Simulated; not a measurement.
# SiN+ (quintet): one geometry, many settings

What do other methods and options give for SiN+ (quintet) at this geometry, and how long do they take?

Computed with an electronic-structure code, Gaussian basis. Level: the settings change from run to run.

10 further runs of the same task are left out: 2 that didn't finish, 8 set aside as unsound or not needed. Runs told in other sessions of the task aren't counted.

## Step 1: What is computed

The geometry is a PBE0/def2-TZVP stationary point (not a proven minimum) of the parent state, kept for this charge and spin.

2 atoms, charge 1, spin multiplicity 5.

Atoms are counted from 1 here; the program's logs count them from 0.

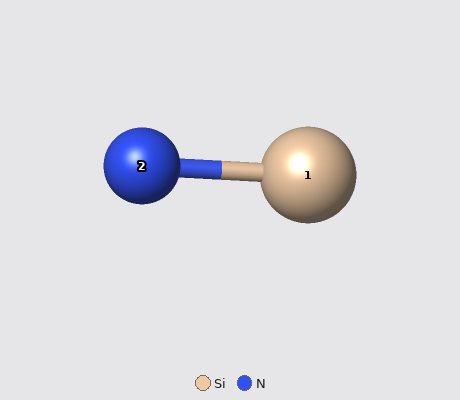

The structure; silicon light orange, nitrogen blue; atoms are numbered from 1 in the order of the file.

## Step 2: CCSDT(Q)/B on ROHF/6-31G

Contents of in.yaml:

```yaml
crystal:
  periodic: [false, false, false]
  atoms:
    - {symbol: Si, position_ang: [0.000000, 0.000000, 0.000000]}
    - {symbol: N, position_ang: [0.000000, 0.000000, 1.785400]}
basis:
  gaussian: {orbitals: 6-31G}
total_charge: 1
magnetization: {spin_polarized: false, initial_magnetization: 4}
correlation: {method: ccsdt_q_b, electrons: outside_noble_gas}
output: {forces: true}
```

On the command line:

```
$ dft run in.yaml --threads 1 --pin off --events-out ev --progress --plain --max-ram 2393MiB
```

Standard output, shortened:

```text
Functional definition: HF
  name "HF"
  cite "Fock, Z. Phys. 61, 126 (1930) doi:10.1007/BF01340294"
  parent pbe
[...]
457 factors; integrals over basis functions are off by at most 6.1e-8 eV
[...]
mean field -9329.58109490 eV, -342.8557814203 hartree, gradient 3.5e-6 eV, S^2 6.000000; 5 other end points of the search recorded, 0 dependent functions left out
determinant -9329.58109490 eV, -342.8557814203 hartree, with singles and doubles -9331.97843225 eV, -342.9438819429 hartree
determinant -9326.25542900 eV, -342.7335654526 hartree, with singles and doubles -9329.21983393 eV, -342.8425053246 hartree
6 core orbitals not correlated: weight in the atoms' cores, before any rotation towards them, 1.000 or more for the frozen orbitals, at most 0.000 for the correlated occupied ones
reference -9329.58109490 eV, -342.8557814203 hartree; 6, 2 occupied and 10, 14 virtual orbitals, 457 factors
second order -1.55206189 eV of doubles, -0.10319185 eV of singles
cycle   1  -2.02672569 eV  change   -3.7e-1 eV  update   7.6e-2
[...]
cycle  16  -2.45370038 eV  change    2.7e-7 eV  update   7.6e-7
perturbative correction -0.00338178 eV, -0.0001242783 hartree
[...]
Total energy: -9332.03817706 eV, -342.9460775242 hartree
Atom 0 at     0.000000     0.000000     0.000000 Å, force    -0.000000     0.000000    -6.683593 eV/Å
Atom 1 at     0.000000     0.000000     1.785400 Å, force     0.000000     0.000000     6.683593 eV/Å
Dipole moment:     0.000000    -0.000000    -0.226657 e Å
```

Run time: 6 s. Hardware: 1 thread of Arm Neoverse V2, shared host.

From the report: correlation -2.4571 eV; T1 0.058; largest double amplitude 0.10.

## Step 3: BCCD(T) on ROHF/6-31G*

Contents of in.yaml:

```yaml
crystal:
  periodic: [false, false, false]
  atoms:
    - {symbol: Si, position_ang: [0.000000, 0.000000, 0.000000]}
    - {symbol: N, position_ang: [0.000000, 0.000000, 1.785400]}
basis:
  gaussian: {orbitals: "6-31G*"}
total_charge: 1
magnetization: {spin_polarized: false, initial_magnetization: 4}
hamiltonian: {pseudopotentials: {relativity: scalar}}
correlation: {method: bccd_t, electrons: outside_noble_gas, diis_vectors: 2}
```

The command is unchanged.

Standard output, shortened:

```text
Functional definition: HF
  name "HF"
  cite "Fock, Z. Phys. 61, 126 (1930) doi:10.1007/BF01340294"
  parent pbe
[...]
304 factors; integrals over basis functions are off by at most 8.7e-4 eV
[...]
mean field -9345.86733456 eV, -343.4542896885 hartree, gradient 2.7e-6 eV, S^2 6.000000; 6 other end points of the search recorded, 0 dependent functions left out
determinant -9345.86733456 eV, -343.4542896885 hartree, with singles and doubles -9350.40777178 eV, -343.6211476788 hartree
determinant -9342.80881746 eV, -343.3418912585 hartree, with singles and doubles -9347.21083178 eV, -343.5036623008 hartree
6 core orbitals not correlated: weight in the atoms' cores, before any rotation towards them, 1.000 or more for the frozen orbitals, at most 0.000 for the correlated occupied ones
reference -9345.86733456 eV, -343.4542896885 hartree; 6, 2 occupied and 22, 26 virtual orbitals, 304 factors
second order -3.44414543 eV of doubles, -0.15957022 eV of singles
cycle   1  -4.54486731 eV  change   -4.4e-3 eV  update   2.0e-2
[...]
cycle  12  -4.52642045 eV  change    2.2e-6 eV  update   4.9e-6
perturbative correction -0.12294139 eV, -0.0045180127 hartree
Total energy: -9350.51669640 eV, -343.6251505847 hartree
Relativity: scalar
```

Wall time 1.2 s (1 thread of Arm Neoverse V2, shared host).

From the report: correlation -4.6494 eV; largest double amplitude 0.08.

## Step 4: MRCISD+Q(relaxed)(4,9)/6-31G

Contents of in.yaml:

```yaml
crystal:
  periodic: [false, false, false]
  atoms:
    - {symbol: Si, position_ang: [0.000000, 0.000000, 0.000000]}
    - {symbol: N, position_ang: [0.000000, 0.000000, 1.785400]}
basis:
  gaussian: {orbitals: 6-31G}
total_charge: 1
magnetization: {spin_polarized: false, initial_magnetization: 4}
correlation: {method: fic_mrcisd_q_relaxed, electrons: all, active_space: {window: {electrons: 4, orbitals: 9}, states: [{multiplicity: 5, weights: [0.5, 0.5, 0.5, 1]}]}}
scf: {lower_state_search: off}
```

Same command.

Standard output:

```text
Functional definition: HF
  name "HF"
  cite "Fock, Z. Phys. 61, 126 (1930) doi:10.1007/BF01340294"
  parent pbe
  exchange = exact_x
  correlation = 0
these checks for a lower state are left out or cut short: stability, starts, cluster_reference, orbital_swaps, neighbouring_geometries, increment
457 factors; integrals over basis functions are off by at most 6.1e-8 eV
mean field evaluation 1: about -9327.7365 eV, gradient 1.6e1 eV
mean field evaluation 2: about -9327.8540 eV, gradient 1.6e1 eV
mean field evaluation 4: about -9329.2918 eV, gradient 2.2e0 eV
mean field evaluation 8: about -9329.5133 eV, gradient 1.1e0 eV
mean field evaluation 16: about -9329.5811 eV, gradient 1.3e-3 eV
mean field -9329.58109490 eV, -342.8557814203 hartree, gradient 3.5e-6 eV, S^2 6.000000; 0 other end points of the search recorded, 0 dependent functions left out
reference -9329.58109490 eV, -342.8557814203 hartree; 12, 8 occupied and 10, 14 virtual orbitals, 457 factors
state -9329.71916140 eV, -342.8608552706 hartree
state -9329.71916140 eV, -342.8608552706 hartree
state -9325.45771812 eV, -342.7042501188 hartree
state -9320.36154960 eV, -342.5169693798 hartree
contracted CI cycle   1: correlation -0.00000000 eV, -0.0000000000 hartree, residual 1.16e1 eV
contracted CI cycle   2: correlation -1.98711677 eV, -0.0730251943 hartree, residual 3.12e0 eV
contracted CI cycle   3: correlation -2.22199488 eV, -0.0816568057 hartree, residual 1.46e0 eV
contracted CI cycle   4: correlation -2.27409936 eV, -0.0835716101 hartree, residual 7.55e-1 eV
contracted CI cycle   5: correlation -2.28770643 eV, -0.0840716606 hartree, residual 4.32e-1 eV
contracted CI cycle   6: correlation -2.29239080 eV, -0.0842438081 hartree, residual 2.27e-1 eV
contracted CI cycle   7: correlation -2.29346153 eV, -0.0842831567 hartree, residual 9.91e-2 eV
contracted CI cycle   8: correlation -2.29363149 eV, -0.0842894026 hartree, residual 3.70e-2 eV
contracted CI cycle   9: correlation -2.29366164 eV, -0.0842905107 hartree, residual 1.68e-2 eV
contracted CI cycle  10: correlation -2.29366593 eV, -0.0842906682 hartree, residual 5.45e-3 eV
contracted CI cycle  11: correlation -2.29366645 eV, -0.0842906873 hartree, residual 2.11e-3 eV
contracted CI cycle   1: correlation 0.00000000 eV, 0.0000000000 hartree, residual 1.16e1 eV
contracted CI cycle   2: correlation -1.98711677 eV, -0.0730251943 hartree, residual 3.12e0 eV
contracted CI cycle   3: correlation -2.22199488 eV, -0.0816568057 hartree, residual 1.46e0 eV
contracted CI cycle   4: correlation -2.27409936 eV, -0.0835716101 hartree, residual 7.55e-1 eV
contracted CI cycle   5: correlation -2.28770643 eV, -0.0840716606 hartree, residual 4.32e-1 eV
contracted CI cycle   6: correlation -2.29239080 eV, -0.0842438081 hartree, residual 2.27e-1 eV
contracted CI cycle   7: correlation -2.29346153 eV, -0.0842831567 hartree, residual 9.91e-2 eV
contracted CI cycle   8: correlation -2.29363149 eV, -0.0842894026 hartree, residual 3.70e-2 eV
contracted CI cycle   9: correlation -2.29366164 eV, -0.0842905107 hartree, residual 1.68e-2 eV
contracted CI cycle  10: correlation -2.29366593 eV, -0.0842906682 hartree, residual 5.45e-3 eV
contracted CI cycle  11: correlation -2.29366645 eV, -0.0842906873 hartree, residual 2.11e-3 eV
state -9329.71916140 eV, -342.8608552706 hartree; corrected -9332.28824359 eV, -342.9552672997 hartree
state -9329.71916140 eV, -342.8608552706 hartree; corrected -9332.28824359 eV, -342.9552672997 hartree
contracted CI cycle   1: correlation 0.00000000 eV, 0.0000000000 hartree, residual 1.20e1 eV
contracted CI cycle   2: correlation -2.23612588 eV, -0.0821761102 hartree, residual 3.51e0 eV
contracted CI cycle   3: correlation -2.52205263 eV, -0.0926837248 hartree, residual 1.52e0 eV
contracted CI cycle   4: correlation -2.57314711 eV, -0.0945614122 hartree, residual 6.46e-1 eV
contracted CI cycle   5: correlation -2.58345222 eV, -0.0949401178 hartree, residual 3.56e-1 eV
contracted CI cycle   6: correlation -2.58820471 eV, -0.0951147686 hartree, residual 2.79e-1 eV
contracted CI cycle   7: correlation -2.59108504 eV, -0.0952206188 hartree, residual 2.07e-1 eV
contracted CI cycle   8: correlation -2.59214957 eV, -0.0952597396 hartree, residual 1.11e-1 eV
contracted CI cycle   9: correlation -2.59252211 eV, -0.0952734302 hartree, residual 6.95e-2 eV
contracted CI cycle  10: correlation -2.59262609 eV, -0.0952772514 hartree, residual 3.08e-2 eV
contracted CI cycle  11: correlation -2.59264945 eV, -0.0952781099 hartree, residual 1.43e-2 eV
contracted CI cycle  12: correlation -2.59265369 eV, -0.0952782657 hartree, residual 5.74e-3 eV
contracted CI cycle  13: correlation -2.59265427 eV, -0.0952782872 hartree, residual 2.07e-3 eV
state -9325.45771812 eV, -342.7042501188 hartree; corrected -9328.40492349 eV, -342.8125579182 hartree
contracted CI cycle   1: correlation -0.00000000 eV, -0.0000000000 hartree, residual 1.23e1 eV
contracted CI cycle   2: correlation -2.60996814 eV, -0.0959145601 hartree, residual 3.17e0 eV
contracted CI cycle   3: correlation -2.83649871 eV, -0.1042394048 hartree, residual 1.35e0 eV
contracted CI cycle   4: correlation -2.90169508 eV, -0.1066353274 hartree, residual 9.82e-1 eV
contracted CI cycle   5: correlation -2.63890871 eV, -0.0969781063 hartree, residual 8.23e0 eV
contracted CI cycle   6: correlation -2.84476850 eV, -0.1045433142 hartree, residual 1.32e0 eV
contracted CI cycle   7: correlation -2.83477869 eV, -0.1041761954 hartree, residual 9.76e-1 eV
contracted CI cycle   8: correlation -2.85115429 eV, -0.1047779877 hartree, residual 6.78e-1 eV
contracted CI cycle   9: correlation -2.85754304 eV, -0.1050127699 hartree, residual 1.98e-1 eV
contracted CI cycle  10: correlation -2.85841227 eV, -0.1050447135 hartree, residual 1.67e-1 eV
contracted CI cycle  11: correlation -2.82231636 eV, -0.1037182132 hartree, residual 5.52e0 eV
contracted CI cycle  12: correlation -2.86042375 eV, -0.1051186339 hartree, residual 3.04e-1 eV
contracted CI cycle  13: correlation -2.86467816 eV, -0.1052749807 hartree, residual 5.83e-1 eV
contracted CI cycle  14: correlation -2.85786896 eV, -0.1050247473 hartree, residual 3.00e-1 eV
contracted CI cycle  15: correlation -2.85882647 eV, -0.1050599350 hartree, residual 1.00e-1 eV
contracted CI cycle  16: correlation -2.85882625 eV, -0.1050599271 hartree, residual 9.77e-2 eV
contracted CI cycle  17: correlation -2.85918771 eV, -0.1050732102 hartree, residual 2.45e-1 eV
contracted CI cycle  18: correlation -2.85771900 eV, -0.1050192362 hartree, residual 2.38e-1 eV
contracted CI cycle  19: correlation -2.85873406 eV, -0.1050565390 hartree, residual 1.27e-1 eV
contracted CI cycle  20: correlation -2.85917012 eV, -0.1050725638 hartree, residual 9.38e-2 eV
contracted CI cycle  21: correlation -2.85919628 eV, -0.1050735254 hartree, residual 6.37e-2 eV
contracted CI cycle  22: correlation -2.85917461 eV, -0.1050727290 hartree, residual 9.17e-2 eV
contracted CI cycle  23: correlation -2.85889198 eV, -0.1050623425 hartree, residual 1.02e-1 eV
contracted CI cycle  24: correlation -2.85906335 eV, -0.1050686400 hartree, residual 5.87e-2 eV
contracted CI cycle  25: correlation -2.85920999 eV, -0.1050740290 hartree, residual 7.49e-2 eV
contracted CI cycle  26: correlation -2.85931670 eV, -0.1050779507 hartree, residual 5.95e-2 eV
contracted CI cycle  27: correlation -2.85931167 eV, -0.1050777657 hartree, residual 6.87e-2 eV
contracted CI cycle  28: correlation -2.85904647 eV, -0.1050680199 hartree, residual 1.95e-1 eV
contracted CI cycle  29: correlation -2.85920117 eV, -0.1050737051 hartree, residual 2.90e-2 eV
contracted CI cycle  30: correlation -2.85922583 eV, -0.1050746113 hartree, residual 2.67e-2 eV
contracted CI cycle  31: correlation -2.85935378 eV, -0.1050793132 hartree, residual 1.58e-1 eV
contracted CI cycle  32: correlation -2.85921335 eV, -0.1050741524 hartree, residual 1.22e-1 eV
contracted CI cycle  33: correlation -2.85926083 eV, -0.1050758973 hartree, residual 8.38e-2 eV
contracted CI cycle  34: correlation -2.85922623 eV, -0.1050746260 hartree, residual 1.53e-2 eV
contracted CI cycle  35: correlation -2.85923346 eV, -0.1050748914 hartree, residual 1.47e-2 eV
contracted CI cycle  36: correlation -2.85935491 eV, -0.1050793548 hartree, residual 2.92e-1 eV
contracted CI cycle  37: correlation -2.85922258 eV, -0.1050744918 hartree, residual 2.37e-2 eV
contracted CI cycle  38: correlation -2.85925614 eV, -0.1050757251 hartree, residual 9.55e-2 eV
contracted CI cycle  39: correlation -2.85923231 eV, -0.1050748494 hartree, residual 1.38e-2 eV
contracted CI cycle  40: correlation -2.85923414 eV, -0.1050749167 hartree, residual 5.82e-3 eV
contracted CI cycle  41: correlation -2.85911710 eV, -0.1050706156 hartree, residual 6.28e-1 eV
contracted CI cycle  42: correlation -2.85923292 eV, -0.1050748719 hartree, residual 5.43e-3 eV
contracted CI cycle  43: correlation -2.85923236 eV, -0.1050748512 hartree, residual 2.23e-2 eV
contracted CI cycle  44: correlation -2.85923236 eV, -0.1050748513 hartree, residual 2.24e-2 eV
contracted CI cycle  45: correlation -2.85923391 eV, -0.1050749082 hartree, residual 3.28e-3 eV
contracted CI cycle  46: correlation -2.85923152 eV, -0.1050748203 hartree, residual 2.42e-2 eV
contracted CI cycle  47: correlation -2.85923354 eV, -0.1050748944 hartree, residual 2.26e-3 eV
contracted CI cycle  48: correlation -2.85923359 eV, -0.1050748962 hartree, residual 1.55e-3 eV
contracted CI cycle  49: correlation -2.85923352 eV, -0.1050748938 hartree, residual 3.67e-3 eV
contracted CI cycle  50: correlation -2.85923384 eV, -0.1050749056 hartree, residual 4.45e-3 eV
contracted CI cycle  51: correlation -2.85923321 eV, -0.1050748824 hartree, residual 8.11e-3 eV
contracted CI cycle  52: correlation -2.85923362 eV, -0.1050748976 hartree, residual 1.34e-3 eV
contracted CI cycle  53: correlation -2.85923366 eV, -0.1050748989 hartree, residual 7.00e-4 eV
contracted CI cycle  54: correlation -2.85923366 eV, -0.1050748988 hartree, residual 9.70e-4 eV
contracted CI cycle  55: correlation -2.85923367 eV, -0.1050748993 hartree, residual 2.22e-3 eV
contracted CI cycle  56: correlation -2.85923363 eV, -0.1050748978 hartree, residual 1.16e-3 eV
contracted CI cycle  57: correlation -2.85923365 eV, -0.1050748987 hartree, residual 6.14e-4 eV
contracted CI cycle  58: correlation -2.85923366 eV, -0.1050748991 hartree, residual 5.62e-4 eV
contracted CI cycle  59: correlation -2.85923367 eV, -0.1050748993 hartree, residual 7.53e-4 eV
contracted CI cycle  60: correlation -2.85923366 eV, -0.1050748990 hartree, residual 7.72e-4 eV
contracted CI cycle  61: correlation -2.85923366 eV, -0.1050748988 hartree, residual 5.66e-4 eV
contracted CI cycle  62: correlation -2.85923366 eV, -0.1050748990 hartree, residual 4.50e-4 eV
contracted CI cycle  63: correlation -2.85923367 eV, -0.1050748992 hartree, residual 3.42e-4 eV
contracted CI cycle  64: correlation -2.85923367 eV, -0.1050748993 hartree, residual 3.37e-4 eV
contracted CI cycle  65: correlation -2.85923367 eV, -0.1050748993 hartree, residual 4.46e-4 eV
contracted CI cycle  66: correlation -2.85923366 eV, -0.1050748991 hartree, residual 1.26e-3 eV
contracted CI cycle  67: correlation -2.85923367 eV, -0.1050748992 hartree, residual 1.98e-4 eV
contracted CI cycle  68: correlation -2.85923367 eV, -0.1050748992 hartree, residual 1.47e-4 eV
contracted CI cycle  69: correlation -2.85923367 eV, -0.1050748993 hartree, residual 2.89e-4 eV
contracted CI cycle  70: correlation -2.85923367 eV, -0.1050748992 hartree, residual 4.25e-4 eV
contracted CI cycle  71: correlation -2.85923367 eV, -0.1050748993 hartree, residual 1.61e-4 eV
state -9320.36154960 eV, -342.5169693798 hartree; corrected -9323.56731829 eV, -342.6347792063 hartree
Total energy: -9328.02320945 eV, -342.7985301860 hartree
Checks for a lower state left out: stability, starts, cluster_reference, orbital_swaps, neighbouring_geometries, increment
```

Wall time 14 s (1 thread of Arm Neoverse V2, shared host); peak memory 0.32 GiB.

From the report: 33 determinants; active occupations (of the averaged states) 1.00, 1.00, 1.00, 0.40, 0.20, 0.20, 0.20, 0.00, 0.00.

## Step 5: CCSDT(Q) on UHF/6-31G

Contents of in.yaml:

```yaml
crystal:
  periodic: [false, false, false]
  atoms:
    - {symbol: Si, position_ang: [0.000000, 0.000000, 0.000000]}
    - {symbol: N, position_ang: [0.000000, 0.000000, 1.785400]}
basis:
  gaussian: {orbitals: 6-31G}
total_charge: 1
magnetization: {spin_polarized: true, initial_magnetization: 4}
correlation: {method: ccsdt_q, electrons: outside_noble_gas}
accuracy: high
```

Same command.

Standard output, shortened:

```text
Functional definition: HF
  name "HF"
  cite "Fock, Z. Phys. 61, 126 (1930) doi:10.1007/BF01340294"
  parent pbe
[...]
464 factors; integrals over basis functions are off by at most 3.9e-9 eV
[...]
mean field -9329.77396350 eV, -342.8628692105 hartree, gradient 3.3e-8 eV, S^2 6.024500; 3 other end points of the search recorded, 0 dependent functions left out
determinant -9329.77396350 eV, -342.8628692105 hartree, with singles and doubles -9331.98434857 eV, -342.9440993638 hartree
determinant -9326.33671400 eV, -342.7365526216 hartree, with singles and doubles -9329.23582308 eV, -342.8430929152 hartree
6 core orbitals not correlated: weight in the atoms' cores, before any rotation towards them, 1.000 or more for the frozen orbitals, at most 0.000 for the correlated occupied ones
reference -9329.77396350 eV, -342.8628692105 hartree; 6, 2 occupied and 10, 14 virtual orbitals, 464 factors
second order -1.53952052 eV of doubles, -0.00000000 eV of singles
cycle   1  -1.88953226 eV  change   -3.5e-1 eV  update   6.8e-2
[...]
cycle  27  -2.26270761 eV  change   4.0e-10 eV  update  2.5e-10
perturbative correction -0.00315571 eV, -0.0001159704 hartree
Total energy: -9332.03982682 eV, -342.9461381520 hartree
```

Run time: 2 s. Hardware: 1 thread of Arm Neoverse V2, shared host.

From the report: ⟨S²⟩ of the determinant 6.024 (pure quintet: 6.00); correlation -2.2659 eV; T1 0.035; largest double amplitude 0.09.

[end of part 1 of 2]
